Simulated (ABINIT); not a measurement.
**Elastic calculation, with input and output: TiC (part 1 of 2)**

System: TiC (2 atoms in the cell).
Method: Kohn-Sham DFT of a periodic cell, PBE, PseudoDojo NC SR PBE v0.4.1 standard, no spin polarisation (ABINIT 10.8.3).

The structure derives from a Materials Project entry.

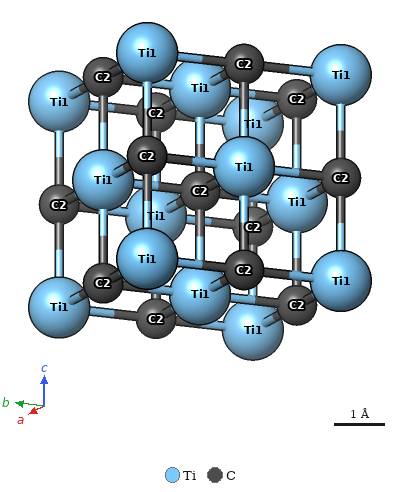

**Figure 1.** The structure as given in the input (ball-and-stick view of the cell 4 times as large as that of the calculation, set on its symmetry axes, seen at an oblique angle; atoms are numbered from 1 in the order of the input). An atom can appear more than once, as a periodic image.

Input:
```
ndtset 2

pp_dirpath "./"
pseudos "Ti.upf, C.upf"

acell 3*1.0
rprim
     0.0000000000     4.0946348697     4.0946348697
     4.0946348697     0.0000000000     4.0946348697
     4.0946348697     4.0946348697     0.0000000000
ntypat 2
znucl 22 6
natom 2
typat 1 2
chkprim 0
chksymtnons 0
tolsym 1.0e-6
xred
            0.0            0.0            0.0
            1/2            1/2            1/2

ecut 1142.878222 eV
ecutsm 0.5

ngkpt 6 6 6
nshiftk 4
shiftk
     0.5000000000     0.5000000000     0.5000000000
     0.5000000000     0.0000000000     0.0000000000
     0.0000000000     0.5000000000     0.0000000000
     0.0000000000     0.0000000000     0.5000000000

ixc 11

nband 16
occopt 3
tsmear 0.05 eV

nstep 80

prteig 0
prtebands 0
prtwf 0
prtden 0
prtpot 0

kptopt1 1
tolvrs1 1.0e-15
prtwf1 1
tolwfr1 1.0e-14
nbdbuf1 4
nline1 6

rfphon2 1
rfstrs2 3
rfatpol2 1 2
rfdir2 1 1 1
getwfk2 1
kptopt2 2
nqpt2 1
qpt2 0.0 0.0 0.0
tolvrs2 1.0e-8
```

File mrgddb.in:
```
merged_DDB
TiC
2
runo_DS1_DDB
runo_DS2_DDB
```

File anaddb.abi:
```
ddb_filepath "merged_DDB"
output_file "anaddb.abo"
outdata_prefix "ana"
asr 1
chneut 0
dipdip 0
dieflag 0
enunit 0
elaflag 3
instrflag 1
eivec 1
nph1l 1
qph1l 0.0 0.0 0.0 1.0
```

Launch command:
```bash
mpirun --bind-to none -np 4 abinit run.abi > log 2>&1
mrgddb < mrgddb.in > mrgddb.log 2>&1
anaddb anaddb.abi > anaddb.log 2>&1
```

Log:
```
.Version 10.8.3 of ABINIT
 DATASET    1 : space group Fm -3 m (#225); Bravais cF (face-center cubic)
================================================================================
 Values of the parameters that define the memory need for DATASET  1.
     intxc =       0    ionmov =       0      iscf =       7    lmnmax =       6
     lnmax =       6     mgfft =      36  mpssoang =       3    mqgrid =    3001
     natom =       2  nloc_mem =       1    nspden =       1   nspinor =       1
    nsppol =       1      nsym =      48    n1xccc =    2501    ntypat =       2
    occopt =       3   xclevel =       2
       mpw =        1810          nfft =       46656          nkpt =          28
================================================================================
================================================================================

 DATASET    2 : space group Fm -3 m (#225); Bravais cF (face-center cubic)
================================================================================
 Values of the parameters that define the memory need for DATASET  2 (RF).
     intxc =       0      iscf =       7    lmnmax =       6     lnmax =       6
     mgfft =      36  mpssoang =       3    mqgrid =    3001     natom =       2
  nloc_mem =       1    nspden =       1   nspinor =       1    nsppol =       1
      nsym =      48    n1xccc =    2501    ntypat =       2    occopt =       3
   xclevel =       2
      nfft =       46656          nkpt =         432
================================================================================
================================================================================

--------------------------------------------------------------------------------
------------- Echo of variables that govern the present computation ------------
--------------------------------------------------------------------------------
 -outvars: echo values of preprocessed input variables --------
            acell      1.0000000000E+00  1.0000000000E+00  1.0000000000E+00 Bohr
              amu      4.78800000E+01  1.20110000E+01
          chkprim           0
      chksymtnons           0
             ecut      4.20000000E+01 Hartree
           ecutsm      5.00000000E-01 Hartree
           getwfk1          0
           getwfk2          1
              ixc          11
           jdtset        1    2
                       outvar_i_n : Printing only first  50 k-points.
           kptopt1          1
           kptopt2          2
         kptrlatt        6   -6    6     -6    6    6     -6   -6    6
          kptrlen      4.91356184E+01
            natom           2
            nband1         16
            nband2         16
           nbdbuf1          4
           nbdbuf2          2
           ndtset           2
            ngfft          36      36      36
             nkpt1         28
             nkpt2        432
            nline1          6
            nline2          4
             nqpt1          0
             nqpt2          1
            nstep          80
             nsym          48
           ntypat           2
                       prtocc : prtvol=0, do not print more k-points.
           occopt           3
        optdriver1          0
        optdriver2          1
           prtden           0
        prtebands           0
           prteig           0
            prtwf1          1
            prtwf2          0
           rfphon1          0
           rfphon2          1
           rfstrs1          0
           rfstrs2          3
            rprim      0.0000000000E+00  4.0946348697E+00  4.0946348697E+00
                       4.0946348697E+00  0.0000000000E+00  4.0946348697E+00
                       4.0946348697E+00  4.0946348697E+00  0.0000000000E+00
           shiftk      5.00000000E-01  5.00000000E-01  5.00000000E-01
          spgroup         225
           tolsym      1.00000000E-06
           tolvrs1     1.00000000E-15
           tolvrs2     1.00000000E-08
           tolwfr1     1.00000000E-14
           tolwfr2     0.00000000E+00
           tsmear      1.83746611E-03 Hartree
            typat      1  2
                       outvars : Printing only first  50 k-points.
           xangst      0.0000000000E+00  0.0000000000E+00  0.0000000000E+00
                       2.1667874585E+00  2.1667874585E+00  2.1667874585E+00
            xcart      0.0000000000E+00  0.0000000000E+00  0.0000000000E+00
                       4.0946348697E+00  4.0946348697E+00  4.0946348697E+00
             xred      0.0000000000E+00  0.0000000000E+00  0.0000000000E+00
                       5.0000000000E-01  5.0000000000E-01  5.0000000000E-01
            znucl       22.00000    6.00000

================================================================================

 chkinp: Checking input parameters for consistency, jdtset=   1.

 chkinp: Checking input parameters for consistency, jdtset=   2.

================================================================================
== DATASET  1 ==================================================================

--- !DatasetInfo
iteration_state: {dtset: 1, }
dimensions: {natom: 2, nkpt: 28, mband: 16, nsppol: 1, nspinor: 1, nspden: 1, mpw: 1810, }
cutoff_energies: {ecut:  42.0, pawecutdg:  -1.0, }
electrons: {nelect:   1.60000000E+01, charge:   0.00000000E+00, occopt:   3.00000000E+00, tsmear:   1.83746611E-03, }
meta: {optdriver: 0, ionmov: 0, optcell: 0, iscf: 7, paral_kgb: 0, }
...

 Exchange-correlation functional for the present dataset will be:
  GGA: Perdew-Burke-Ernzerhof functional - ixc=11
  J.P.Perdew, K.Burke, M.Ernzerhof, PRL 77, 3865 (1996)

 Real(R)+Recip(G) space primitive vectors, cartesian coordinates (Bohr,Bohr^-1):
 R(1)=  0.0000000  4.0946349  4.0946349  G(1)= -0.1221110  0.1221110  0.1221110
 R(2)=  4.0946349  0.0000000  4.0946349  G(2)=  0.1221110 -0.1221110  0.1221110
 R(3)=  4.0946349  4.0946349  0.0000000  G(3)=  0.1221110  0.1221110 -0.1221110
 Unit cell volume ucvol=  1.3730158E+02 bohr^3
 Angles (23,13,12)=  6.00000000E+01  6.00000000E+01  6.00000000E+01 degrees

 getcut: wavevector=  0.0000  0.0000  0.0000  ngfft=  36  36  36
         ecut(hartree)=     42.000   => boxcut(ratio)=   2.13100

--- Pseudopotential description ------------------------------------------------
- pspini: atom type   1  psp file is ./Ti.upf
  22.00000  12.00000  171031                  znucl, zion, pspdat
12 -101130 2 -1 1586                          pspcod,pspxc,lmax,lloc,mmax
     nproj     2     2     2

- pspini: atom type   2  psp file is ./C.upf
   6.00000   4.00000  171031                  znucl, zion, pspdat
12 -101130 1 -1 1248                          pspcod,pspxc,lmax,lloc,mmax
     nproj     2     2     0

   3.03918597E+02                                ecore*ucvol(ha*bohr**3)
--------------------------------------------------------------------------------

================================================================================

--- !BeginCycle
iteration_state: {dtset: 1, }
solver: {iscf: 7, nstep: 80, nline: 6, wfoptalg: 0, }
tolerances: {tolwfr: 1.00E-14, tolvrs: 1.00E-15, }
...

     iter   Etot(hartree)      deltaE(h)  residm     vres2
 ETOT  1  -65.149441658086    -6.515E+01 5.420E-02 1.438E+03
 ETOT  2  -64.183917904972     9.655E-01 1.521E-04 6.420E+03
 ETOT  3  -65.437388373687    -1.253E+00 1.530E-02 1.956E+01
 ETOT  4  -65.439609820210    -2.221E-03 5.545E-05 5.544E+00
 ETOT  5  -65.440560327757    -9.505E-04 4.140E-05 2.173E-01
 ETOT  6  -65.440592618007    -3.229E-05 4.795E-07 3.833E-02
 ETOT  7  -65.440599505526    -6.888E-06 2.909E-07 1.885E-04
 ETOT  8  -65.440599538623    -3.310E-08 1.010E-09 1.610E-06
 ETOT  9  -65.440599538904    -2.809E-10 1.013E-11 7.307E-08
 ETOT 10  -65.440599538912    -8.143E-12 6.004E-13 3.882E-10
 ETOT 11  -65.440599538917    -4.391E-12 7.911E-15 3.029E-11
 ETOT 12  -65.440599538912     4.931E-12 9.943E-15 2.852E-12
 ETOT 13  -65.440599538916    -3.979E-12 9.891E-15 3.120E-14
 ETOT 14  -65.440599538917    -1.435E-12 9.723E-15 1.604E-15
 ETOT 15  -65.440599538913     4.533E-12 9.751E-15 2.896E-17

 At SCF step   15  max residual=  9.75E-15 < tolwfr=  1.00E-14 AND vres2   =  2.90E-17 < tolvrs=  1.00E-15 =>converged.

 Cartesian components of stress tensor (hartree/bohr^3)
  sigma(1 1)= -1.61920580E-06  sigma(3 2)=  0.00000000E+00
  sigma(2 2)= -1.61920580E-06  sigma(3 1)=  0.00000000E+00
  sigma(3 3)= -1.61920580E-06  sigma(2 1)=  0.00000000E+00

--- !ResultsGS
iteration_state: {dtset: 1, }
comment   : Summary of ground state results
lattice_vectors:
- [  0.0000000,   4.0946349,   4.0946349, ]
- [  4.0946349,   0.0000000,   4.0946349, ]
- [  4.0946349,   4.0946349,   0.0000000, ]
lattice_lengths: [   5.79069,    5.79069,    5.79069, ]
lattice_angles: [ 60.000,  60.000,  60.000, ] # degrees, (23, 13, 12)
lattice_volume:   1.3730158E+02
convergence: {deltae:  4.533E-12, res2:  2.896E-17, residm:  9.751E-15, diffor: null, }
etotal    :  -6.54405995E+01
entropy   :   0.00000000E+00
fermie    :   4.04839951E-01
cartesian_stress_tensor: # hartree/bohr^3
- [ -1.61920580E-06,   0.00000000E+00,   0.00000000E+00, ]
- [  0.00000000E+00,  -1.61920580E-06,   0.00000000E+00, ]
- [  0.00000000E+00,   0.00000000E+00,  -1.61920580E-06, ]
pressure_GPa:   4.7639E-02
xred      :
- [  0.0000E+00,   0.0000E+00,   0.0000E+00, Ti]
- [  5.0000E-01,   5.0000E-01,   5.0000E-01,  C]
cartesian_forces: # hartree/bohr
- [ -0.00000000E+00,  -0.00000000E+00,  -0.00000000E+00, ]
- [ -0.00000000E+00,  -0.00000000E+00,  -0.00000000E+00, ]
force_length_stats: {min:   0.00000000E+00, max:   0.00000000E+00, mean:   0.00000000E+00, }
...

 Integrated electronic density in atomic spheres:
 ------------------------------------------------
 Atom  Sphere_radius  Integrated_density
    1        2.00000          9.53911785
    2        2.00000          3.90661453
================================================================================

 ----iterations are completed or convergence reached----

 Mean square residual over all n,k,spin=   68.379E-16; max=  97.509E-16
 reduced coordinates (array xred) for    2 atoms
       0.000000000000      0.000000000000      0.000000000000
       0.500000000000      0.500000000000      0.500000000000
 rms dE/dt=  0.0000E+00; max dE/dt=  0.0000E+00; dE/dt below (all hartree)
    1       0.000000000000      0.000000000000      0.000000000000
    2       0.000000000000      0.000000000000      0.000000000000

 cartesian coordinates (angstrom) at end:
    1      0.00000000000000     0.00000000000000     0.00000000000000
    2      2.16678745854404     2.16678745854404     2.16678745854404

 cartesian forces (hartree/bohr) at end:
    1     -0.00000000000000    -0.00000000000000    -0.00000000000000
    2     -0.00000000000000    -0.00000000000000    -0.00000000000000
 frms,max,avg= 0.0000000E+00 0.0000000E+00   0.000E+00  0.000E+00  0.000E+00 h/b

 cartesian forces (eV/Angstrom) at end:
    1     -0.00000000000000    -0.00000000000000    -0.00000000000000
    2     -0.00000000000000    -0.00000000000000    -0.00000000000000
 frms,max,avg= 0.0000000E+00 0.0000000E+00   0.000E+00  0.000E+00  0.000E+00 e/A
 length scales=  1.000000000000  1.000000000000  1.000000000000 bohr
              =  0.529177210544  0.529177210544  0.529177210544 angstroms
 Fermi (or HOMO) energy (hartree) =   0.40484   Average Vxc (hartree)=  -0.47084
 Eigenvalues (hartree) for nkpt=  28  k points:
 kpt#   1, nband= 16, wtk=  0.02778, kpt= -0.0833 -0.1667  0.0000 (reduced coord)
  -1.67597   -0.79987   -0.79705   -0.79677   -0.03332    0.35010    0.38145    0.39040
   0.42898    0.46375    0.50036    0.52762    0.57640    0.82010    0.92251    1.09500
      occupation numbers for kpt#   1
   2.00000    2.00000    2.00000    2.00000    2.00000    2.00000    1.99999    1.99923
   0.00000    0.00000    0.00000    0.00000    0.00000    0.00000    0.00000    0.00000
 prteigrs : prtvol=0 or 1, do not print more k-points.

--- !EnergyTerms
iteration_state     : {dtset: 1, }
comment             : Components of total free energy in Hartree
kinetic             :  2.72883497301810E+01
hartree             :  1.14196204560875E+01
xc                  : -1.08804371628890E+01
Ewald energy        : -5.11762535291073E+01
psp_core            :  2.21351127641814E+00
local_psp           : -4.48424754807768E+01
non_local_psp       :  5.37266082560006E-01
internal            : -6.54404186275265E+01
'-kT*entropy'       : -1.80911386072220E-04
total_energy        : -6.54405995389125E+01
total_energy_eV     : -1.78072943022192E+03
band_energy         : -6.28863843657673E+00
...

 Cartesian components of stress tensor (hartree/bohr^3)
  sigma(1 1)= -1.61920580E-06  sigma(3 2)=  0.00000000E+00
  sigma(2 2)= -1.61920580E-06  sigma(3 1)=  0.00000000E+00
  sigma(3 3)= -1.61920580E-06  sigma(2 1)=  0.00000000E+00

-Cartesian components of stress tensor (GPa)         [Pressure=  4.7639E-02 GPa]
- sigma(1 1)= -4.76386794E-02  sigma(3 2)=  0.00000000E+00
- sigma(2 2)= -4.76386794E-02  sigma(3 1)=  0.00000000E+00
- sigma(3 3)= -4.76386794E-02  sigma(2 1)=  0.00000000E+00

================================================================================
== DATASET  2 ==================================================================

--- !DatasetInfo
iteration_state: {dtset: 2, }
dimensions: {natom: 2, nkpt: 432, mband: 16, nsppol: 1, nspinor: 1, nspden: 1, mpw: 1810, }
cutoff_energies: {ecut:  42.0, pawecutdg:  -1.0, }
electrons: {nelect:   1.60000000E+01, charge:   0.00000000E+00, occopt:   3.00000000E+00, tsmear:   1.83746611E-03, }
meta: {optdriver: 1, rfphon: 1, rfstrs: 3, }
...

 mkfilename : getwfk/=0, take file _WFK from output of DATASET   1.

 Exchange-correlation functional for the present dataset will be:
  GGA: Perdew-Burke-Ernzerhof functional - ixc=11
  J.P.Perdew, K.Burke, M.Ernzerhof, PRL 77, 3865 (1996)

 Real(R)+Recip(G) space primitive vectors, cartesian coordinates (Bohr,Bohr^-1):
 R(1)=  0.0000000  4.0946349  4.0946349  G(1)= -0.1221110  0.1221110  0.1221110
 R(2)=  4.0946349  0.0000000  4.0946349  G(2)=  0.1221110 -0.1221110  0.1221110
 R(3)=  4.0946349  4.0946349  0.0000000  G(3)=  0.1221110  0.1221110 -0.1221110
 Unit cell volume ucvol=  1.3730158E+02 bohr^3
 Angles (23,13,12)=  6.00000000E+01  6.00000000E+01  6.00000000E+01 degrees
 setup1 : take into account q-point for computing boxcut.

 getcut: wavevector=  0.0000  0.0000  0.0000  ngfft=  36  36  36
         ecut(hartree)=     42.000   => boxcut(ratio)=   2.13100
--------------------------------------------------------------------------------

 symkchk : k-point set has full space-group symmetry.

 ==>  initialize data related to q vector <==

 The list of irreducible perturbations for this q vector is:
    1)    idir= 1    ipert=   1
    2)    idir= 1    ipert=   2
    3)    idir= 1    ipert=   5
    4)    idir= 2    ipert=   5
    5)    idir= 3    ipert=   5
    6)    idir= 1    ipert=   6
    7)    idir= 2    ipert=   6
    8)    idir= 3    ipert=   6

================================================================================

 The perturbation idir=   2  ipert=   1 is
 symmetric of a previously calculated perturbation.
 So, its SCF calculation is not needed.
```
